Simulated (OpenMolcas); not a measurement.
Ce³⁺: multiconfigurational calculation

Ce³⁺, among 2 point charges of −1.5 e at 2.71 Å, linear (D∞h), whose field is part of the energies. Computed at this level: state-averaged CASSCF, active space 1 electron in the shell 4f, basis ANO-RCC-VTZP, DKH2 scalar Hamiltonian, spin-orbit coupling by RASSI with atomic mean-field integrals (OpenMolcas).

Input file:
```
&GATEWAY
Coord
1

Ce 0.0 0.0 0.0
Basis=ANO-RCC-VTZP
Group=XYZ
NoMove
AngMom=0.0 0.0 0.0
AMFI
XField
1 Angstrom 0
0.000000 0.000000 2.710000 -1.500000
&SEWARD
&RASSCF
FileOrb=start.orb
Symmetry=2
Spin=2
nActEl=1 0 0
Inactive=15 12
Ras2=0 7
CIRoot=7 7 1
SDav=7
CIMx=300
Iter=120 100
PrWF=0.3
OrbListing=Nothing
MaxOrb=0
>>> COPY $Project.JobIph JOB001
&RASSI
NrOfJobIphs=1 7
1 2 3 4 5 6 7
IphNames
JOB001
EJob
SpinOrbit
DIPRint=1.0
SOCoupling=1000.0
Subsets=2
Property=9
'ANGMOM' 1 'ANGMOM' 2 'ANGMOM' 3 'MLTPL  1' 1 'MLTPL  1' 2 'MLTPL  1' 3
'AMFI' 1 'AMFI' 2 'AMFI' 3
SOProperty=3
'ANGMOM' 1 'ANGMOM' 2 'ANGMOM' 3
```

The file start.orb holds starting orbitals from an earlier step. A driver script formed the levels outside the program, from RASSI's spin-orbit matrix and the active-space energies, averaged over the components of each term or state.

Hardware: 1 thread of Arm Neoverse N1, 24 GiB of memory available, shared host.

Run as:
```bash
OMP_NUM_THREADS=1 MOLCAS_MEM=2252 MOLCAS_PROJECT=a pymolcas a.inp > a.log  # once for each step of the input, in one work folder
```

Output (extracts):
```
--- SEWARD ---
Basis set label: CE.ANO-RCC...8S7P5D3F2G1H.

      Electronic valence basis set:
      ------------------
      Associated Effective Charge  58.000000 au
      Associated Actual Charge     58.000000 au
      Nuclear Model: Point charge

      Shell  nPrim  nBasis  Cartesian Spherical Contaminant
         s      25       8        X
         p      22       7        X
         d      15       5                 X
         f      11       3                 X
         g       4       2                 X
         h       2       1                 X
                  Relativistic Douglas-Kroll-Hess integrals:
                    - DKH order of Hamiltonian: 2
                    - DKH order of Properties : 0
                  Atomic mean-field integrals
--- RASSCF ---
Wave function specifications:
      -----------------------------

      Number of closed shell electrons          54
      Number of electrons in active shells       1
      Max number of holes in RAS1 space          0
      Max nr of electrons in RAS3 space          0
      Number of inactive orbitals               27
      Number of active orbitals                  7
      Number of secondary orbitals              70
      Spin quantum number                      0.5
      State symmetry                             2
Orbital specifications:
      -----------------------

      Symmetry species                           1   2
                                                ag  au
      Frozen orbitals                            0   0
      Inactive orbitals                         15  12
      Active orbitals                            0   7
      RAS1 orbitals                              0   0
      RAS2 orbitals                              0   7
      RAS3 orbitals                              0   0
      Secondary orbitals                        36  34
      Deleted orbitals                           0   0
      Number of basis functions                 51  53
      Number of CSFs                             7
      Number of root(s) required                 7
      Iter CI   SX   CI       RASSCF       Energy    max ROT     max BLB   max BLB  Level Ln srch  Step   QN
          iter iter root      energy       change     param      element    value   shift minimum  type update
 Nr of preliminary CI iterations:   1
      Total energies have been shifted. Add                -8000.00 au
        1   1   11    0  -853.78513352    0.00E+00  -7.74E-02   12  22 2  1.29E-01*  0.44   0.00    SX    NO
        2   1   10    0  -853.81043496   -2.53E-02*  1.07E-02   12  22 2  3.13E-02*  0.54   0.00    SX    NO
        3   1    9    0  -853.81234765   -1.91E-03*  3.38E-03   12  22 2  1.42E-02*  0.52   0.00    SX    NO
        4   1    8    0  -853.81255303   -2.05E-04*  1.10E-03   12  22 2  4.61E-03*  0.53   0.00    SX    NO
        5   1    8    0  -853.81257972   -2.67E-05*  5.23E-04   12  22 2  1.90E-03*  0.53   1.48    LS   YES
        6   1    8    0  -853.81258282   -3.10E-06* -3.96E-04   12  16 2  9.76E-04*  0.53   1.00    QN   YES
        7   1    7    0  -853.81258484   -2.02E-06* -1.27E-04   12  16 2  3.88E-04*  0.53   0.99    QN   YES
        8   1    6    0  -853.81258499   -1.47E-07* -9.94E-05   12  16 2  1.90E-04*  0.53   1.79    LS   YES
        9   1    6    0  -853.81258503   -3.53E-08* -1.54E-05   12  16 2  3.53E-05   0.53   1.00    QN   YES
       10   1    5    0  -853.81258503   -2.39E-09  -8.65E-06   12  16 2  1.42E-05   0.53   1.55    QN   YES
      Convergence after 10 iterations
       11   1    5    0  -853.81258503   -4.57E-10  -8.65E-06   11  15 2 -3.89E-06   0.53   1.55    QN   YES
      Natural orbitals and occupation numbers for root  1
      sym 2:  -0.000000  -0.000000  -0.000000   0.000000   0.000000   0.000000   1.000000
      Natural orbitals and occupation numbers for root  2
      sym 2:   1.000000   0.000000   0.000000   0.000000  -0.000000   0.000000   0.000000
      Natural orbitals and occupation numbers for root  3
      sym 2:  -0.000000   1.000000  -0.000000   0.000000  -0.000000   0.000000  -0.000000
::    RASSCF root number  1 Total energy:  -8853.81845808
::    RASSCF root number  2 Total energy:  -8853.81845808
::    RASSCF root number  3 Total energy:  -8853.81321567
::    RASSCF root number  4 Total energy:  -8853.81321567
::    RASSCF root number  5 Total energy:  -8853.80891181
::    RASSCF root number  6 Total energy:  -8853.80891181
::    RASSCF root number  7 Total energy:  -8853.80692409
--- RASSI ---
SPIN-FREE ENERGIES:
  (Shifted by EMIN (a.u.) =      -8853.8184580782)

 SF State       Relative EMIN(au)   Rel lowest level(eV)    D:o, cm**(-1)      L_eff

     1             0.0000000000        0.0000000000              0.0000         3.0
     2             0.0000000000        0.0000000000              0.0000         3.0
     3             0.0052424070        0.1426531616           1150.5753         3.0
     4             0.0052424070        0.1426531616           1150.5753         3.0
     5             0.0095462714        0.2597672789           2095.1644         3.0
     6             0.0095462714        0.2597672789           2095.1644         3.0
     7             0.0115339868        0.3138557694           2531.4175         3.0
     Dipole printing threshold changed to   1.00000000E+00
Eigenvalues of complex Hamiltonian:
   -----------------------------------
  (Shifted by EMIN (a.u.) =      -8853.8184580782)

 SO State       Relative EMIN(au)   Rel lowest level(eV)    D:o, cm**(-1)     J-value

     1            -0.0057221163        0.0000000000              0.0000         1.2
     2            -0.0057221163        0.0000000000              0.0000         1.2
     3            -0.0001072506        0.1527882798           1232.3206         2.1
     4            -0.0001072506        0.1527882798           1232.3206         2.1
     5             0.0039568940        0.2633792872           2124.2972         2.5
     6             0.0039568940        0.2633792872           2124.2972         2.5
     7             0.0046798809        0.2830527646           2282.9745         1.4
     8             0.0046798809        0.2830527646           2282.9745         1.4
     9             0.0094261293        0.4122047617           3324.6556         2.6
    10             0.0094261293        0.4122047617           3324.6556         2.6
    11             0.0133439351        0.5188136887           4184.5146         3.2
    12             0.0133439351        0.5188136887           4184.5146         3.2
    13             0.0155338712        0.5784048867           4665.1500         3.5
    14             0.0155338712        0.5784048867           4665.1500         3.5
Weights of the five most important spin-orbit-free states for each spin-orbit state.

 SO State  Total energy (au)           Spin-free states, spin, and weights
 -------------------------------------------------------------------------------------------------------
    1        -0.005722       2 0.5  0.4656    1 0.5  0.4656    4 0.5  0.0344    3 0.5  0.0344    7 0.5  0.0000
    2        -0.005722       2 0.5  0.4656    1 0.5  0.4656    4 0.5  0.0344    3 0.5  0.0344    7 0.5  0.0000
    3        -0.000107       3 0.5  0.4179    4 0.5  0.4179    5 0.5  0.0821    6 0.5  0.0821    1 0.5  0.0000
    4        -0.000107       3 0.5  0.4179    4 0.5  0.4179    5 0.5  0.0821    6 0.5  0.0821    1 0.5  0.0000
    5         0.003957       7 0.5  0.3455    6 0.5  0.3272    5 0.5  0.3272    2 0.5  0.0000    1 0.5  0.0000
    6         0.003957       7 0.5  0.3455    6 0.5  0.3272    5 0.5  0.3272    2 0.5  0.0000    1 0.5  0.0000
    7         0.004680       2 0.5  0.5000    1 0.5  0.5000    6 0.5  0.0000    7 0.5  0.0000    5 0.5  0.0000
    8         0.004680       2 0.5  0.5000    1 0.5  0.5000    6 0.5  0.0000    7 0.5  0.0000    5 0.5  0.0000
    9         0.009426       4 0.5  0.4656    3 0.5  0.4656    2 0.5  0.0344    1 0.5  0.0344    7 0.5  0.0000
   10         0.009426       4 0.5  0.4656    3 0.5  0.4656    2 0.5  0.0344    1 0.5  0.0344    7 0.5  0.0000
   11         0.013344       5 0.5  0.4179    6 0.5  0.4179    3 0.5  0.0821    4 0.5  0.0821    7 0.5  0.0000
   12         0.013344       5 0.5  0.4179    6 0.5  0.4179    3 0.5  0.0821    4 0.5  0.0821    7 0.5  0.0000
```

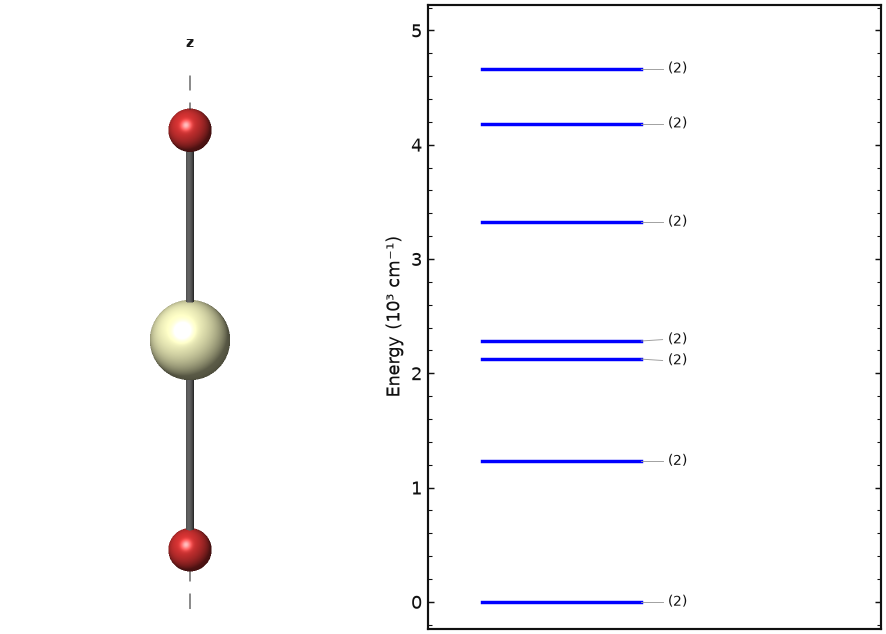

Ce³⁺ (4f) among 2 point charges of −1.5 e at 2.71 Å, arranged as: linear (D∞h), with its levels. Labels give the representation in O, Td, D4 or D3 as the site allows (double group for half-integer spin) where it could be assigned and, in brackets, the degeneracy; spin-free states, where drawn, share the zero of the spin-orbit levels. The ground level is a Kramers doublet, 100 % from states of spin multiplicity 2, effective J = 2.52, with |mJ| = 5/2 the largest share (100 %). Its principal g values are 0.00, 0.00 and 4.14, easy-axis. The next level lies at 1,230 cm⁻¹. The lowest J multiplet spreads over 2,120 cm⁻¹.

Summary:

- outcome: converged
- energy of the lowest spin-free term: −8853.81846 hartree
- energy of the lowest spin-orbit level: −8853.82418 hartree
- largest spread among components of a term: 0.0 cm⁻¹
- wall time: 5 s

Remarks:

To bear in mind: point charges have no covalency.
